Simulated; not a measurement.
**H6NSbSi: single points with varied inputs**

How do the results and run time of H6NSbSi respond when the settings are drawn wide?

Program: an electronic-structure code, Gaussian basis. Level of theory: the settings change from run to run. These are calculated values, not measurements.

## (1) The molecule

The structure was relaxed beforehand with PBE0-D4 in a triple-zeta def2 set. Sb takes a core potential in def2 sets; no spin-orbit term is included.

SMILES `[NH2][SbH][SiH3]`, 9 atoms, charge 0, spin multiplicity 1.

Atoms are counted from 1 here; the program's logs count them from 0.

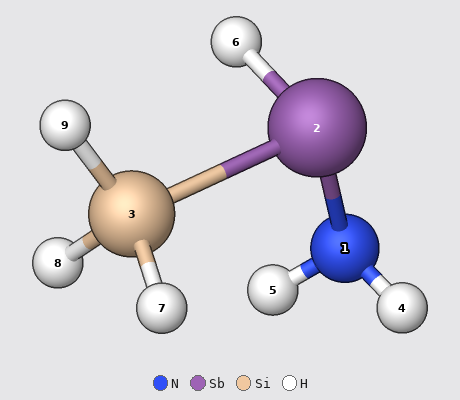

The structure; nitrogen blue, antimony purple, silicon light orange, hydrogen white; atoms are numbered from 1 in the order of the file.

## (2) B3LYP/x2c-TZVPPall

This run has charge +1, multiplicity 2, a grid of angular degree 23, D3(BJ) with three-body dispersion.

The input, in.yaml:

```yaml
crystal:
  periodic: [false, false, false]
  atoms:
    - {symbol: N, position_ang: [-0.047893, 0.620329, -1.934282]}
    - {symbol: Sb, position_ang: [1.099091, 0.995960, -0.282279]}
    - {symbol: Si, position_ang: [0.038665, -0.747715, 1.308754]}
    - {symbol: H, position_ang: [0.432534, -0.005784, -2.568289]}
    - {symbol: H, position_ang: [-0.950082, 0.214169, -1.720087]}
    - {symbol: H, position_ang: [0.035457, 2.193843, 0.320123]}
    - {symbol: H, position_ang: [0.618994, -2.091661, 1.038719]}
    - {symbol: H, position_ang: [-1.432430, -0.825300, 1.086466]}
    - {symbol: H, position_ang: [0.293964, -0.400243, 2.733775]}
basis:
  gaussian: {orbitals: x2c-TZVPPall, final_grid: {core_spheres: 8, valence_spheres: 7, degree: 23}}
total_charge: 1
magnetization: {spin_polarized: true, initial_magnetization: 1}
hamiltonian: {xc: {name: B3LYP}, dispersion: d3bjatm}
```

Launch:

```
> dft run in.yaml --threads 2 --pin off --events-out ev --progress --plain --max-ram 4352MiB
```

Output:

```text
Functional definition: B3LYP
  name "B3LYP"
  cite "Stephens, Devlin, Chabalowski & Frisch, J. Phys. Chem. 98, 11623 (1994) doi:10.1021/j100096a001"
  cite "Becke, Phys. Rev. A 38, 3098 (1988) doi:10.1103/PhysRevA.38.3098"
  cite "Lee, Yang & Parr, Phys. Rev. B 37, 785 (1988) doi:10.1103/PhysRevB.37.785"
  cite "Vosko, Wilk & Nusair, Can. J. Phys. 58, 1200 (1980) doi:10.1139/p80-159"
  parameter a0 = 0.2
  parameter ax = 0.72
  parameter ac = 0.81
  exchange = (1 - a0 - ax)*slater_x + ax*b88_x + a0*exact_x
  correlation = (1 - ac)*vwn_rpa_c + ac*lyp_c
1380 factors; their error is unknown
mean field evaluation 1: about -185814.9972 eV, gradient 6.5e1 eV
mean field evaluation 2: about -185735.3832 eV, gradient 1.1e2 eV
mean field evaluation 4: about -185831.0922 eV, gradient 1.1e1 eV
mean field evaluation 8: about -185831.7544 eV, gradient 1.5e0 eV
mean field evaluation 16: about -185832.1249 eV, gradient 1.2e-2 eV
mean field -185832.12489330 eV, -6829.2046282904 hartree, gradient 3.1e-5 eV, S^2 0.756864; 2 other end points of the search recorded, 0 dependent functions left out
reference -185832.12515301 eV, -6829.2046378347 hartree; 39, 38 occupied and 178, 179 virtual orbitals, 1380 factors
Total energy: -185832.50470593 eV, -6829.2185861473 hartree
Relativity: scalar
```

Run time: 23 s. Hardware: 2 threads of Intel Xeon Platinum 8259CL at 2.50GHz, shared host; peak memory 0.85 GiB.

⟨S²⟩ 0.757.

## (3) wB97X/def2-mTZVP

This run has charge +1, multiplicity 2, atoms shaken by 0.03 Å.

The input, in.yaml:

```yaml
crystal:
  periodic: [false, false, false]
  atoms:
    - {symbol: N, position_ang: [-0.037259, 0.638110, -1.936054]}
    - {symbol: Sb, position_ang: [1.094065, 1.036160, -0.284235]}
    - {symbol: Si, position_ang: [0.003725, -0.732725, 1.297089]}
    - {symbol: H, position_ang: [0.433735, 0.025615, -2.578340]}
    - {symbol: H, position_ang: [-0.888573, 0.203161, -1.672545]}
    - {symbol: H, position_ang: [-0.022911, 2.258234, 0.329959]}
    - {symbol: H, position_ang: [0.646158, -2.134726, 1.015877]}
    - {symbol: H, position_ang: [-1.446207, -0.824820, 1.095830]}
    - {symbol: H, position_ang: [0.294569, -0.385010, 2.678041]}
basis:
  gaussian: {orbitals: def2-mTZVP}
total_charge: 1
magnetization: {spin_polarized: true, initial_magnetization: 1}
hamiltonian: {xc: {name: wB97X}}
output: {forces: true}
```

Launched as before.

Output (excerpt; [...] marks lines left out):

```text
Functional definition: wB97X
  name "wB97X"
  cite "Chai & Head-Gordon, J. Chem. Phys. 128, 084106 (2008) doi:10.1063/1.2834918"
  cite "Becke, J. Chem. Phys. 107, 8554 (1997) doi:10.1063/1.475007"
[...]
  # The coefficients of nought are those of the uniform gas.
[...]
      + exact_x_lr(omega)
[...]
      + integral(e_c_pw_opposite_spin*poly(b97_u_opposite, 1, cos1, cos2, cos3, cos4))
968 factors; integrals over basis functions are off by at most 1.0e-3 eV
304 factors; integrals over basis functions are off by at most 6.1e-6 eV
[...]
mean field -15994.67391992 eV, -587.7934249775 hartree, gradient 2.1e-5 eV, S^2 0.761095; 2 other end points of the search recorded, 0 dependent functions left out
[...]
reference -15994.67388233 eV, -587.7934235964 hartree; 25, 24 occupied and 70, 71 virtual orbitals, 968 factors
Total energy: -15994.67388233 eV, -587.7934235964 hartree
Atom 0 at    -0.037259     0.638110    -1.936054 Å, force     1.630211    -0.007140     1.232480 eV/Å
Atom 1 at     1.094065     1.036160    -0.284235 Å, force    -0.660811     1.397937    -0.711475 eV/Å
Atom 2 at     0.003725    -0.732725     1.297089 Å, force     0.166198    -3.283409     0.778503 eV/Å
Atom 3 at     0.433735     0.025615    -2.578340 Å, force     0.222582    -0.238805    -0.486127 eV/Å
Atom 4 at    -0.888573     0.203161    -1.672545 Å, force    -1.602115     0.155812    -0.183109 eV/Å
Atom 5 at    -0.022911     2.258234     0.329959 Å, force     0.458373    -0.577799    -0.308762 eV/Å
Atom 6 at     0.646158    -2.134726     1.015877 Å, force    -0.405822     1.483188    -0.082381 eV/Å
Atom 7 at    -1.446207    -0.824820     1.095830 Å, force    -0.130950     0.438300    -0.458305 eV/Å
Atom 8 at     0.294569    -0.385010     2.678041 Å, force     0.322335     0.631917     0.219177 eV/Å
Dipole moment:    -0.151538    -0.436305     0.127997 e Å
```

It took 33 s on 2 threads of Intel Xeon Platinum 8259CL at 2.50GHz, shared host; peak memory 0.42 GiB.

Largest force 3.379 eV/Å, ⟨S²⟩ 0.761.

## (4) PBE0/def2-SVPD

This run has charge +1, multiplicity 2, density fitting with def2-universal-jkfit, finite nuclei, D4 dispersion.

The input, in.yaml:

```yaml
crystal:
  periodic: [false, false, false]
  atoms:
    - {symbol: N, position_ang: [-0.047893, 0.620329, -1.934282]}
    - {symbol: Sb, position_ang: [1.099091, 0.995960, -0.282279]}
    - {symbol: Si, position_ang: [0.038665, -0.747715, 1.308754]}
    - {symbol: H, position_ang: [0.432534, -0.005784, -2.568289]}
    - {symbol: H, position_ang: [-0.950082, 0.214169, -1.720087]}
    - {symbol: H, position_ang: [0.035457, 2.193843, 0.320123]}
    - {symbol: H, position_ang: [0.618994, -2.091661, 1.038719]}
    - {symbol: H, position_ang: [-1.432430, -0.825300, 1.086466]}
    - {symbol: H, position_ang: [0.293964, -0.400243, 2.733775]}
basis:
  gaussian: {orbitals: def2-SVPD, fitting: {mean_field: def2-universal-jkfit}, nuclear_model: gaussian}
total_charge: 1
magnetization: {spin_polarized: true, initial_magnetization: 1}
hamiltonian: {xc: {name: PBE0}, dispersion: d4}
```

The command is unchanged.

Output:

```text
Functional definition: PBE0
  name "PBE0"
  cite "Adamo & Barone, J. Chem. Phys. 110, 6158 (1999) doi:10.1063/1.478522"
  cite "Perdew, Burke & Ernzerhof, Phys. Rev. Lett. 77, 3865 (1996) doi:10.1103/PhysRevLett.77.3865"
  parent pbe
  parameter a = 0.25
  parameter kappa = 0.804
  parameter beta = 0.06672455060314922
  exchange = (1 - a)*pbe_x(kappa = kappa, mu = beta*pi^2/3) + a*exact_x
  correlation = pbe_c(beta = beta)
531 factors; integrals over basis functions are off by at most 3.5e-1 eV
mean field evaluation 1: about -15973.0830 eV, gradient 5.2e1 eV
mean field evaluation 2: about -15910.8912 eV, gradient 9.6e1 eV
mean field evaluation 4: about -15985.1137 eV, gradient 4.9e0 eV
mean field evaluation 8: about -15985.3507 eV, gradient 8.0e-1 eV
mean field evaluation 16: about -15985.3634 eV, gradient 1.9e-3 eV
mean field -15985.36337862 eV, -587.4512688959 hartree, gradient 2.4e-5 eV, S^2 0.757815; 2 other end points of the search recorded, 0 dependent functions left out
reference -15985.36341042 eV, -587.4512700646 hartree; 25, 24 occupied and 99, 100 virtual orbitals, 531 factors
Total energy: -15985.50588247 eV, -587.4565058157 hartree
```

Run time: 8.5 s. Hardware: 2 threads of Intel Xeon Platinum 8259CL at 2.50GHz, shared host; peak memory 0.27 GiB.

⟨S²⟩ 0.758.

## (5) RPBE/def2-TZVPP

Options: charge -1, multiplicity 2, D3(BJ) dispersion, high accuracy.

in.yaml, as its differences from that of step 4:

```diff
@@ -13,5 +13,7 @@
 basis:
-  gaussian: {orbitals: def2-SVPD, fitting: {mean_field: def2-universal-jkfit}, nuclear_model: gaussian}
-total_charge: 1
+  gaussian: {orbitals: def2-TZVPP}
+total_charge: -1
 magnetization: {spin_polarized: true, initial_magnetization: 1}
-hamiltonian: {xc: {name: PBE0}, dispersion: d4}
+hamiltonian: {xc: {name: RPBE}, dispersion: d3bj}
+accuracy: high
+output: {forces: true}
```

Launched as before.

Output (excerpt; [...] marks lines left out):

```text
Functional definition: RPBE
  name "RPBE"
  cite "Hammer, Hansen & Nørskov, Phys. Rev. B 59, 7413 (1999) doi:10.1103/PhysRevB.59.7413"
  cite "Perdew, Burke & Ernzerhof, Phys. Rev. Lett. 77, 3865 (1996) doi:10.1103/PhysRevLett.77.3865"
[...]
3828 factors; integrals over basis functions are off by at most 1.3e-8 eV
[...]
mean field -16004.32702835 eV, -588.1481701693 hartree, gradient 1.3e-8 eV, S^2 0.752025; 6 other end points of the search recorded, 0 dependent functions left out
[...]
reference -16004.32703257 eV, -588.1481703244 hartree; 26, 25 occupied and 181, 182 virtual orbitals, 3828 factors
Total energy: -16005.71028500 eV, -588.1990039137 hartree
Atom 0 at    -0.047893     0.620329    -1.934282 Å, force    -0.982342     0.773426    -1.116305 eV/Å
Atom 1 at     1.099091     0.995960    -0.282279 Å, force     1.953494    -0.204126     1.364146 eV/Å
Atom 2 at     0.038665    -0.747715     1.308754 Å, force     0.421282     0.771443    -1.035457 eV/Å
Atom 3 at     0.432534    -0.005784    -2.568289 Å, force     0.400522    -0.473429    -0.212596 eV/Å
Atom 4 at    -0.950082     0.214169    -1.720087 Å, force    -0.723040    -0.416731     0.138388 eV/Å
Atom 5 at     0.035457     2.193843     0.320123 Å, force    -0.509639     0.354421    -0.061776 eV/Å
Atom 6 at     0.618994    -2.091661     1.038719 Å, force     0.055291    -0.416268     0.156130 eV/Å
Atom 7 at    -1.432430    -0.825300     1.086466 Å, force    -0.472254    -0.276438     0.292450 eV/Å
Atom 8 at     0.293964    -0.400243     2.733775 Å, force    -0.143315    -0.112298     0.475020 eV/Å
Dipole moment:     0.087408    -0.047461     0.105274 e Å
```

Wall time 52 s (2 threads of Intel Xeon Platinum 8259CL at 2.50GHz, shared host); peak memory 1.2 GiB.

Largest force 2.391 eV/Å, ⟨S²⟩ 0.752.

(Continued in part 2 of 2.)
